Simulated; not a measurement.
This input was run:

```
crystal:
  lattice:
    - [3.9444322456, 0.0, 0.0]
    - [0.0, 3.9444322456, 0.0]
    - [0.0, 0.0, 3.9444322456]
  atoms:
    - { symbol: Mo, position: [0.0, 0.5, 0.5] }
    - { symbol: Mo, position: [0.5, 0.0, 0.5] }
    - { symbol: Mo, position: [0.5, 0.5, 0.0] }
    - { symbol: Rh, position: [0.0, 0.0, 0.0] }
basis:
  ecutwfc: 420
kpoints:
  mp_grid: { grid: [12, 12, 12] }
  band_path:
    path:
      - [[0.0, 0.0, 0.0], [0.0, 0.5, 0.0], [0.5, 0.5, 0.0], [0.0, 0.0, 0.0], [0.5, 0.5, 0.5], [0.0, 0.5, 0.0]]
      - [[0.5, 0.5, 0.5], [0.5, 0.5, 0.0]]
    npoints: 14
hamiltonian:
  xc: pbe
scf:
  occupations: { method: gaussian, width: 0.1 }
  n_extra_bands: 10
output:
  forces: true
  stress: true
  eigenvalues: true
  populations: true
  dos: { projected: true, de: 0.02, nscf_kmesh: { grid: [15, 15, 15] } }
  bader: true
  write_density: true
  write_potential: true
  elf: true
  volumetric_format: npy
```

Command:
```bash
dft run input.yaml --threads 1 --pin off --max-ram 2048MiB --backend cpu --events-out ev --progress --plain --runs-dir out
```

What will the band structure and density of states look like? The path is Γ–X–M–Γ–R–X|R–M.

A metal: 6 bands cross the Fermi level along this path. Bands cross the Fermi level on every line of the path. At Γ the nearest levels lie 1.48 eV below and 0.65 eV above the Fermi level. The density of states at the Fermi level is about 4.6 per eV and cell (mean within 0.25 eV), or 1.1 per atom.

The structure is an invented one, so it need not be a known or stable phase.

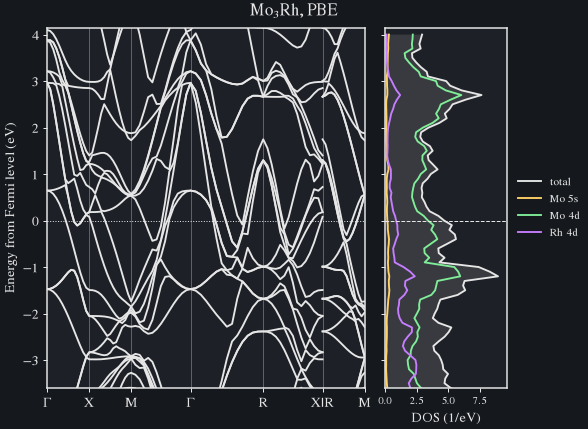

Band structure and density of states. Energies are counted from the Fermi level. The partial curves are projected on Löwdin-orthogonalised atomic shells.

Run time: the PBE single point behind this (4 atoms in its input) took 42 s (wall time) on one thread of Arm Neoverse V1, with a peak memory of 0.45 GiB. The host was shared, and the program was a development build.
